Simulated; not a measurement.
# Ta_Si (+1) in a 72-atom cell of SiO2 (P3_121), part 2 of 2

How does the lattice of SiO2 (P3_121) respond to Ta_Si at charge +1, and which states lie at the filling edge? The model is a cell of 72 host atoms with 1 Si taken out and 1 Ta put in.

Plane-wave PAW DFT, r2SCAN; relaxation and single points of a defect supercell at fixed charge in a uniform background.

So far: Set-up; Relaxation, r2SCAN.

**3. Single point**

Level of this step: plane-wave PAW DFT, r2SCAN; single point of a charged defect supercell on the structure relaxed with r2SCAN; PAW set soft_1.

Defect states can disperse in a cell of this size, so the energy is taken again at a 2×2×2 shifted mesh, on the relaxed structure. This run also reports how far each state near the gap is spread.

The sampling is now a 2×2×2 shifted mesh.

Input file qp1.point/input.yaml:

```yaml
crystal:
  checkpoint: "../qp1.relax.run"
  host: checkpoint
total_charge: 1
basis:
  ecutwfc: 500
  xc_grid: 2
hamiltonian:
  xc: r2scan
  pseudopotentials: { kind: paw, paw: { folder: soft_1 } }
kpoints:
  mp_grid: { grid: [2, 2, 2], shift: [0.5, 0.5, 0.5] }
scf:
  occupations: { method: fermi_dirac, width: 0.01 }
  max_iter: 100
output:
  forces: true
  eigenvalues: true
  charged_corrections:
    epsilon: [2.49, 2.49, 2.52]
    static_epsilon: [4.64, 4.64, 4.86]
    defect_position: [0.265514, 0.265514, 0.5]
  eigenstates: { localisation: true }
  populations: true
  band_densities: [{ bands: [v1, v1] }, { bands: [c1, c1] }]
  write_density: true
  write_potential: true
  volumetric_format: npy
  elf: true
checkpoint:
  read: "../qp1.relax.run"
  write: "../qp1.point.run"
  compress: false
  write_wavefunctions: false
  write_every: 100000
```

Command:

```bash
$ dft run input.yaml --threads 4 --pin off --max-ram 15073MiB --backend cpu --events-out ev --progress --plain --runs-dir out
```

Numbers of over 12 decimals in the logs are rounded to 6 here.

Output:

```text
[...]
crystal.checkpoint: the structure is that of <dir>, a `relax` run, at its step 6: its result, under r2scan at a charge of 1 e; 72 atoms read, 0 with a starting moment; crystal.structure_sha256 for this input is
[...]
Crystal: 72 atoms, lattice volume = 908.797 Å³
Basis set: ecut = 500 eV, 23025 PW (Γ), exchange–correlation on 144×144×160 points (8 copies of the dense FFT grid, shifted against one another)
Bands: 268, of which v1, the nominal top of the filled ones, is band 196 counted from 1 (195 counted from 0)
Symmetry: 1 space group operations
[...]
k-points: 4 of 8 (time reversal used)
[...]
Stability of the state it starts from, as read at its close in the unpolarized treatment: not read negative (Ritz values of 1 − χ₀K, real part plus size of imaginary part, from 0.94 to 1.3, by its mixing steps under no symmetry)
[...]
SCF iter   4: F=-52033.013501 eV  HF=-52033.013501 eV  |F-HF|=4.31e-9  |Δ(HF+E_count)|=   5.51e-8  Δρ=2.15e-6  dr2=4.09e-8  dr2_τ=3.75e-9  ethr=2.55e-11  ⟨swp⟩=11.2  Hψ=8470  notcnv=0
SCF 1 converged in 4 iterations: F = -52033.013501 eV  dr2 = 4.09e-8
[...]
SCF converged after 4 iterations
Free energy (F): -52033.013501 eV
[...]
Internal energy: -52033.013501 eV  (E = F + TS)
E sigma→0 (E₀):  -52033.013501 eV
Fermi energy:    4.998539 eV
[...]
--- Forces (eV/Å), atoms counted from 1 ---
  atom   1  Si     0.00062883    -0.00063666    -0.00355900
  atom   2  Si    -0.01555681    -0.00030207    -0.00709779
  [... 1 atom left out ...]
  atom   4  O      0.01276314    -0.00664488     0.01622647
  [... 4 atoms left out ...]
  atom   9  O     -0.00111422     0.00516008     0.00261594
  atom  10  Ta    -0.00718363    -0.00955202     0.00088052
  [... 1 atom left out ...]
  atom  12  Si     0.00754965    -0.01071651     0.00815055
  [... 1 atom left out ...]
  atom  14  O      0.00582326     0.00080578    -0.00059406
  [... 1 atom left out ...]
  atom  16  O     -0.01037474     0.00694477    -0.01505269
  [... 13 atoms left out ...]
  atom  30  Si    -0.00419157    -0.00446849     0.00248305
  [... 7 atoms left out ...]
  atom  38  Si    -0.00017028    -0.00724039    -0.00430014
  [... 6 atoms left out ...]
  atom  45  O      0.00300881    -0.00142051     0.00099642
  [... 27 atoms left out ...]
  max |Σ_I F_I| component: 9.36e-4 eV/Å
[...]
F Makov-Payne    = n/a  (the rows are of the electrons' constant alone; dft place-levels tells what screens the charge)
[...]
--- Band table (eV) ---
[...]
[... further k-points left out ...]
--- Löwdin populations: 72 sites ---
  site symbol       q [e]
     0     Si      2.1922
     1     Si      2.2089
  [... 1 atom left out ...]
     3      O      6.6568
  [... 4 atoms left out ...]
     8      O      6.6570
     9     Ta     11.0949
  [... 1 atom left out ...]
    11     Si      2.2089
  [... 1 atom left out ...]
    13      O      6.6569
  [... 1 atom left out ...]
    15      O      6.6569
  [... 13 atoms left out ...]
    29     Si      2.2097
  [... 7 atoms left out ...]
    37     Si      2.2097
  [... 6 atoms left out ...]
    44      O      6.7896
  [... 27 atoms left out ...]
  spilling = 0.013061 (of n_electrons = 392.000000)
--- Band densities, each state counted as filled ---
  window                                       electrons  max residual (eV)  cut levels
  bands: [v1, v1]                               2.000000             3.4e-9           0
  bands: [c1, c1]                               2.000000             5.8e-5           0
```

Run time: 1.8 min. Hardware: 4 threads of Arm Neoverse V1, shared host; peak memory 5.5 GiB.

Under r2SCAN at a 2×2×2 shifted mesh the largest force component on this structure is 0.02 eV/Å.

From eigenstates.tsv, first k-point; energies on the run's zero. The participation number counts the atoms that a state is spread over, of 72; bands count from 0.

```tsv
spin	band	energy (eV)	occupation	participation	largest share on	share
both	190	2.135	2.00	34.1	O72	0.06
both	191	2.190	2.00	29.8	O23	0.08
both	192	2.218	2.00	30.2	O41	0.08
both	193	2.246	2.00	28.9	O53	0.06
both	194	2.270	2.00	34.7	O63	0.07
both	195	2.293	2.00	22.4	O67	0.10
both	196	7.699	0.00	2.6	Ta10	0.59
both	197	7.718	0.00	2.6	Ta10	0.60
both	198	8.895	0.00	3.3	Ta10	0.52
both	199	9.202	0.00	3.4	Ta10	0.51
both	200	9.295	0.00	3.5	Ta10	0.50
```

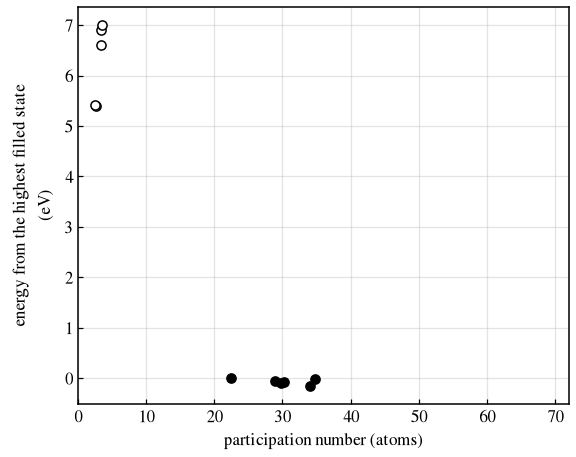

States next to the filling edge at the first k-point: energy against spread. Filled marks are occupied, open marks empty.

Under r2SCAN at the first k-point of a 2×2×2 shifted mesh, the highest filled state is spread over 22 of 72 atoms, and the lowest empty one, 5.41 eV above it, is spread over 3 of 72 atoms.

Valence electrons by atom (Löwdin), nearest atoms first, with the excess over far atoms of the same element, which can also hold differences between inequivalent host sites (the log counts sites from 0):

```tsv
atom	distance from the centre (Å)	electrons	excess
Ta10	0.12	11.095	-
O4	1.77	6.657	-0.129
O16	1.77	6.657	-0.129
O9	1.90	6.657	-0.129
O14	1.90	6.657	-0.129
Si2	3.20	2.209	0.015
Si12	3.20	2.209	0.015
Si38	3.30	2.210	0.016
```

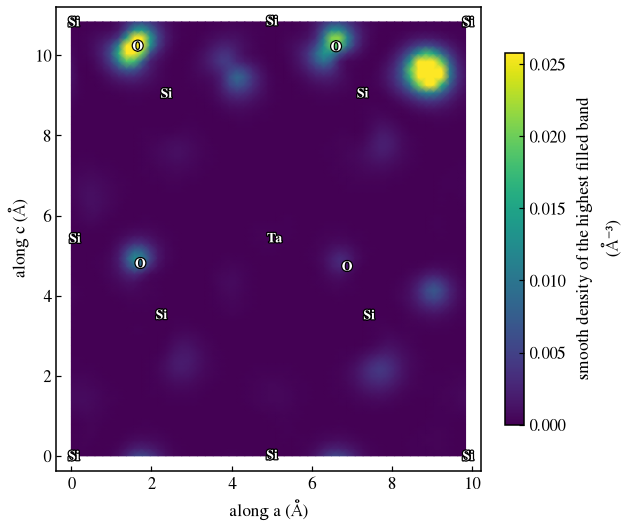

Smooth density of the highest filled band in the ac plane at fractional y = 0.266, through the centre, with atoms of Si and O and Ta within 0.45 Å of it.

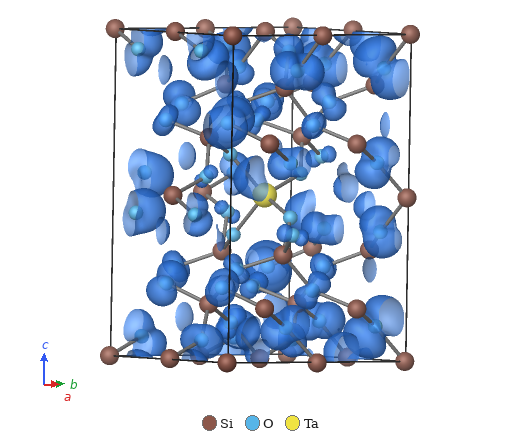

Surface of smooth density of the highest filled band = 0.0079 Å⁻³, which holds about 70 % of the integral of its size. Bonds to atoms that aren't drawn are left out.

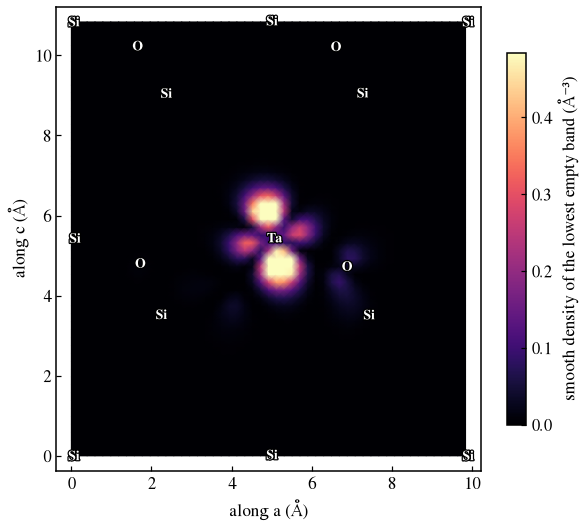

Smooth density of the lowest empty band in the ac plane at fractional y = 0.266, through the centre, with atoms of Si and O and Ta within 0.45 Å of it.

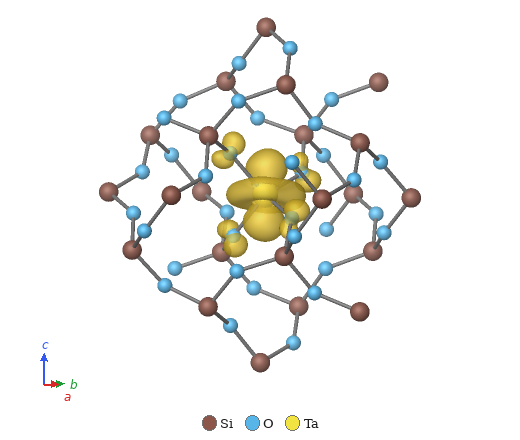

Surface of smooth density of the lowest empty band = 0.064 Å⁻³, which holds about 70 % of the integral of its size. Atoms within 5.5 Å of the centre are drawn.

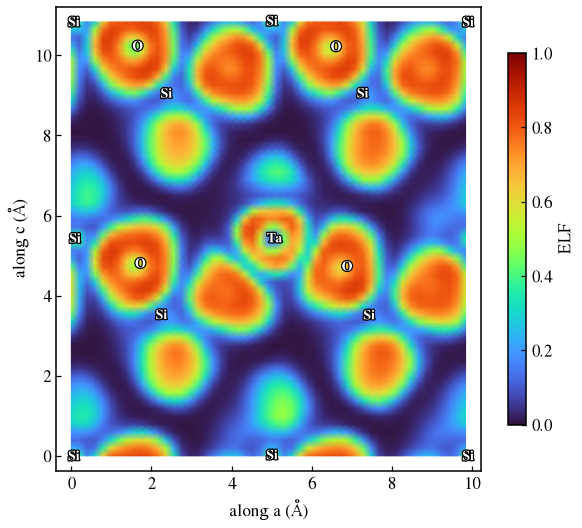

ELF in the ac plane at fractional y = 0.266, through the centre, with atoms of Si and O and Ta within 0.45 Å of it. It is the smooth field of the valence electrons, not physical close to the nuclei.

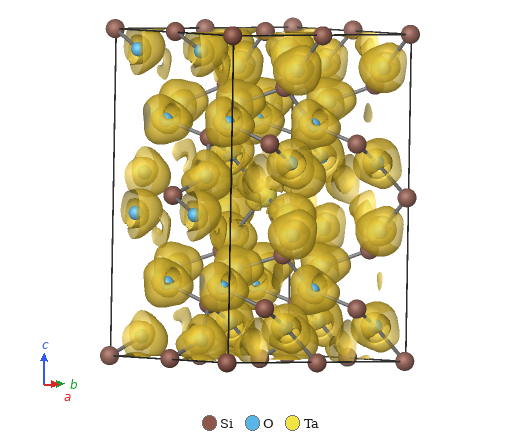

Surface of ELF = 0.79. Bonds to atoms that aren't drawn are left out.

**4. Results**

| Property | Result |
| --- | --- |
| charge | +1 |
| total moment | none, the run has no spin polarisation |
| energy gained in the first finished relaxation of this state as set up | 10.38 eV, from the randomly displaced start |
| largest displacement from the ideal sites | 0.30 Å |
| neighbours of Ta10 | O 1.83, O 1.83, O 1.84, O 1.84, Si 3.26, Si 3.26, Si 3.26, Si 3.26 Å |
| move of Ta10 off its site | 0.12 Å |
| highest filled state at the first k-point | spread over 22 of 72 atoms |
| lowest empty state at the first k-point | 5.41 eV above it, spread over 3 of 72 atoms |

In words: At charge +1 the cell relaxes by 10.38 eV from its start (a figure that depends in part on that start) in its first finished relaxation; after the last one (r2SCAN) atoms stand up to 0.30 Å from the ideal sites; at the first k-point the highest filled state is spread over 22 of 72 atoms and the lowest empty one lies 5.41 eV above it. The energy fell by 10.383 eV from the randomly displaced start; against the sites as typed, O9 ends farthest off, by 0.30 Å, once the mean shift is taken out. What this leaves open: r2SCAN makes the gap too small and tends to spread out bound carriers; spin–orbit coupling, which can matter with heavy atoms, is left out.

[Logs are printed without paths, hosts, clocks, repeated set-up lines and the standing remarks that a program may print on its own settings, such as how far it seeks lower states.]

[Hosts, paths, dates, database ids (printed as entryN), source tags and the programs' standing remarks are cut or masked in the printed files.]

[A defect's name tells the site on which it was built; relaxed atoms can leave that site.]

[For some hosts the program warned that the k-mesh of the response run may be too coarse for force constants and the static dielectric constant; such warnings are not shown here.]
